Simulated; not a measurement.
**Run report: SnH₃Br, geometry relaxation**

SnH₃Br, computed with RKS PBE0-D4/def2-TZVP.

Figures and captions count atoms from 1; the log counts them from 0 in places.

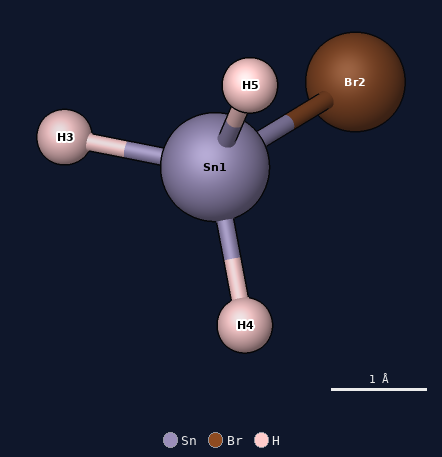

**Figure 1.** The input geometry (ball-and-stick view, seen at a tilt; atoms are numbered from 1 in the order of the input). Sticks mark near contacts. Bond lengths as drawn: Br–Sn 2.49 Å and H–Sn 1.70 Å.

The input:
```yaml
crystal:
  periodic: [false, false, false]
  atoms:
    - {symbol: Sn, position_ang: [-0.495622, -0.238739, -1.894267]}
    - {symbol: Br, position_ang: [1.740431, -1.022036, -1.123098]}
    - {symbol: H, position_ang: [-0.539583, -0.620724, -3.554687]}
    - {symbol: H, position_ang: [-1.654946, -1.110111, -1.011780]}
    - {symbol: H, position_ang: [-0.551015, 1.436852, -1.627221]}
basis:
  gaussian: {orbitals: def2-TZVP}
hamiltonian: {xc: pbe0, dispersion: d4}
relax: {f_tol: 0.005, max_steps: 200}
```

Command:
```bash
dft run in.yaml --threads 8 --pin off --events-out ev --progress --plain --max-ram 19148MiB
```

Output:
```
Functional definition: PBE0
  name "PBE0"
  cite "Adamo & Barone, J. Chem. Phys. 110, 6158 (1999) doi:10.1063/1.478522"
  cite "Perdew, Burke & Ernzerhof, Phys. Rev. Lett. 77, 3865 (1996) doi:10.1103/PhysRevLett.77.3865"
  parent pbe
  parameter a = 0.25
  parameter kappa = 0.804
  parameter beta = 0.06672455060314922
  exchange = (1 - a)*pbe_x(kappa = kappa, mu = beta*pi^2/3) + a*exact_x
  correlation = pbe_c(beta = beta)
1006 factors; their error is unknown
mean field evaluation 1: about -75918.4894 eV, gradient 1.3e1 eV
mean field evaluation 2: about -75918.6371 eV, gradient 1.1e1 eV
mean field evaluation 4: about -75918.8689 eV, gradient 3.6e-1 eV
mean field evaluation 8: about -75919.3807 eV, gradient 7.7e-2 eV
mean field -75919.38071294 eV, -2789.9857811962 hartree, gradient 4.7e-5 eV, S^2 0.000000; 0 other end points of the search recorded, 0 dependent functions left out
the calculation of the forces begins
reference -75919.38074411 eV, -2789.9857823416 hartree; 30, 30 occupied and 86, 86 virtual orbitals, 1006 factors
relax step   1: F+E_penalty+E_count = -75919.45590423 eV  Δ(F+E_penalty+E_count) = +0.000e0 eV  max|allowed force component| = 1.417e-1 eV/Å  Δτ_max = 0.0000 Å  (23 SCF iters, accepted)
these checks for a lower state are left out or cut short: starts, cluster_reference, orbital_swaps, neighbouring_geometries, increment
1006 factors; their error is unknown
mean field evaluation 16: about -75918.8705 eV, gradient 1.0e-2 eV
mean field -75919.38194986 eV, -2789.9858266521 hartree, gradient 1.5e-5 eV, S^2 0.000000; 0 other end points of the search recorded, 0 dependent functions left out
the calculation of the forces begins
reference -75919.38198102 eV, -2789.9858277970 hartree; 30, 30 occupied and 86, 86 virtual orbitals, 1006 factors
relax step   2: F+E_penalty+E_count = -75919.45721113 eV  Δ(F+E_penalty+E_count) = -1.307e-3 eV  max|allowed force component| = 7.564e-2 eV/Å  Δτ_max = 0.0359 Å  (28 SCF iters, accepted)
these checks for a lower state are left out or cut short: starts, cluster_reference, orbital_swaps, neighbouring_geometries, increment
1006 factors; their error is unknown
mean field -75919.38339683 eV, -2789.9858798271 hartree, gradient 1.3e-5 eV, S^2 0.000000; 0 other end points of the search recorded, 0 dependent functions left out
the calculation of the forces begins
reference -75919.38342798 eV, -2789.9858809721 hartree; 30, 30 occupied and 86, 86 virtual orbitals, 1006 factors
relax step   3: F+E_penalty+E_count = -75919.45863742 eV  Δ(F+E_penalty+E_count) = -1.426e-3 eV  max|allowed force component| = 2.365e-3 eV/Å  Δτ_max = 0.0160 Å  (29 SCF iters, accepted)
1006 factors; their error is unknown
mean field evaluation 32: about -75919.3834 eV, gradient 1.3e-4 eV
```

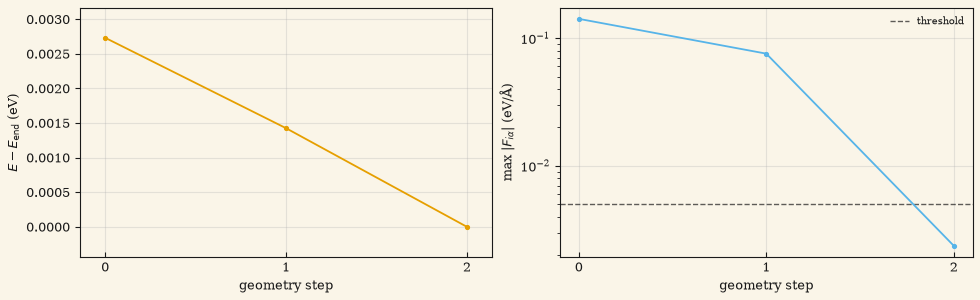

**Figure 2.** Progress of the relaxation, step by step (the first geometry is step 0 here and step 1 in the log).

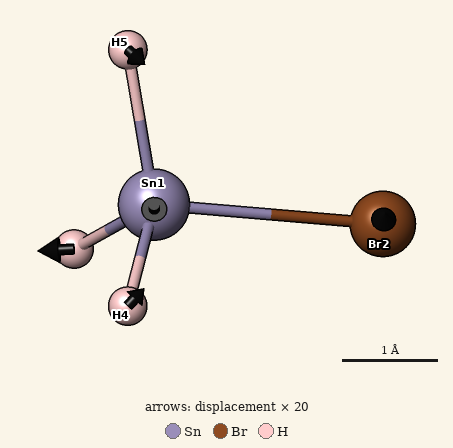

**Figure 3.** The starting structure with the displacements as black arrows, magnified 20 times (ball-and-stick view, seen at a tilt). The two geometries are laid on each other by the best rigid fit. The largest moves after the best rigid fit, 0.020 Å, are those of Sn1 and H3. Largest moves by element: H 0.020 Å, Sn 0.020 Å, Br 0.018 Å. Distances before and after: Sn1–Br2 2.492 → 2.483 Å, Sn1–H3 1.704 → 1.700 Å. Over 2 geometry steps the energy falls by 0.003 eV. Largest force component: 0.14 eV/Å at the start, 0.0024 eV/Å at the end. (Atoms are counted from 1 in the order of the input.)

```
mean field -75919.38339683 eV, -2789.9858798271 hartree, gradient 1.3e-5 eV, S^2 0.000000; 1 other end points of the search recorded, 0 dependent functions left out
the calculation of the forces begins
reference -75919.38342798 eV, -2789.9858809721 hartree; 30, 30 occupied and 86, 86 virtual orbitals, 1006 factors
Total energy: -75919.45866858 eV, -2789.9886460128 hartree
Atom 0 at    -0.486913    -0.246364    -1.910021 Å, force     0.000007     0.000269     0.001739 eV/Å
Atom 1 at     1.733692    -1.015264    -1.107903 Å, force     0.002365    -0.001164    -0.000411 eV/Å
Atom 2 at    -0.554301    -0.617626    -3.567759 Å, force     0.000125     0.000131     0.000623 eV/Å
Atom 3 at    -1.645084    -1.102852    -1.007091 Å, force    -0.001579    -0.000538    -0.000759 eV/Å
Atom 4 at    -0.548130     1.427347    -1.618279 Å, force    -0.000918     0.001301    -0.001191 eV/Å
Dipole moment:    -0.435790     0.150826    -0.157726 e Å
```

Trajectory as extended XYZ (Å, eV, eV/Å), 3 frames, from step=1 to step=3:
```
5
Properties=species:S:1:pos:R:3:forces:R:3 step=1 energy=-75919.45590
Sn   -0.4956   -0.2387   -1.8943    0.1416  -0.0963  -0.1417
Br    1.7404   -1.0220   -1.1231   -0.0898   0.0420   0.0113
H    -0.5396   -0.6207   -3.5547   -0.0316   0.0244   0.0448
H    -1.6549   -1.1101   -1.0118   -0.0111   0.0128   0.0431
H    -0.5510    1.4369   -1.6272   -0.0090   0.0172   0.0425
5
Properties=species:S:1:pos:R:3:forces:R:3 step=2 energy=-75919.45721
Sn   -0.4817   -0.2514   -1.9214   -0.0704   0.0493   0.0756
Br    1.7294   -1.0104   -1.0959    0.0489  -0.0252  -0.0157
H    -0.5654   -0.6157   -3.5791    0.0228  -0.0096   0.0005
H    -1.6372   -1.0971   -1.0034   -0.0051  -0.0175  -0.0275
H    -0.5459    1.4198   -1.6112    0.0037   0.0030  -0.0329
5
Properties=species:S:1:pos:R:3:forces:R:3 step=3 energy=-75919.45864
Sn   -0.4869   -0.2464   -1.9100    0.0000   0.0003   0.0017
Br    1.7337   -1.0153   -1.1079    0.0024  -0.0012  -0.0004
H    -0.5543   -0.6176   -3.5678    0.0001   0.0001   0.0006
H    -1.6451   -1.1029   -1.0071   -0.0016  -0.0005  -0.0008
H    -0.5481    1.4273   -1.6183   -0.0009   0.0013  -0.0012
```

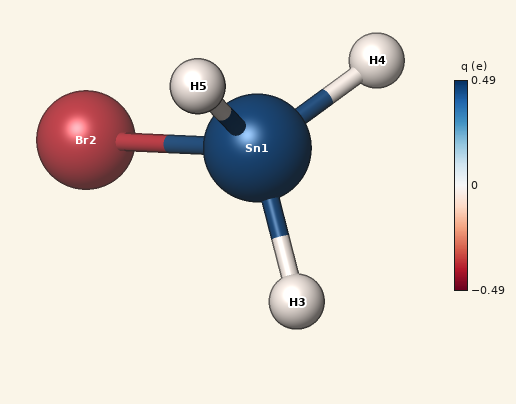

**Figure 4.** Mulliken charges, as the colour of each atom (ball-and-stick view, seen at a tilt; atoms are numbered from 1 in the order of the input; Mulliken charges depend strongly on the basis). By element: Sn +0.47, Br −0.37 and H −0.03 e.

Summary:

```json
{"quantity": "outcome", "value": "converged"}
{"quantity": "total energy", "value": "−75919.4587 eV"}
{"quantity": "mean-field energy", "value": "−75919.3834 eV"}
{"quantity": "dispersion energy", "value": "−0.0752 eV"}
{"quantity": "SCF solution under orbital rotations", "value": "stable"}
{"quantity": "largest force (length of the vector) at the end", "value": "0.003 eV/Å"}
{"quantity": "dipole moment", "value": "2.34 D"}
{"quantity": "hardware", "value": "8 threads of Intel Xeon, 31 GiB of memory available, shared host"}
{"quantity": "wall time", "value": "3 s (CPU time 14 s)"}
{"quantity": "peak memory", "value": "0.47 GiB"}
```
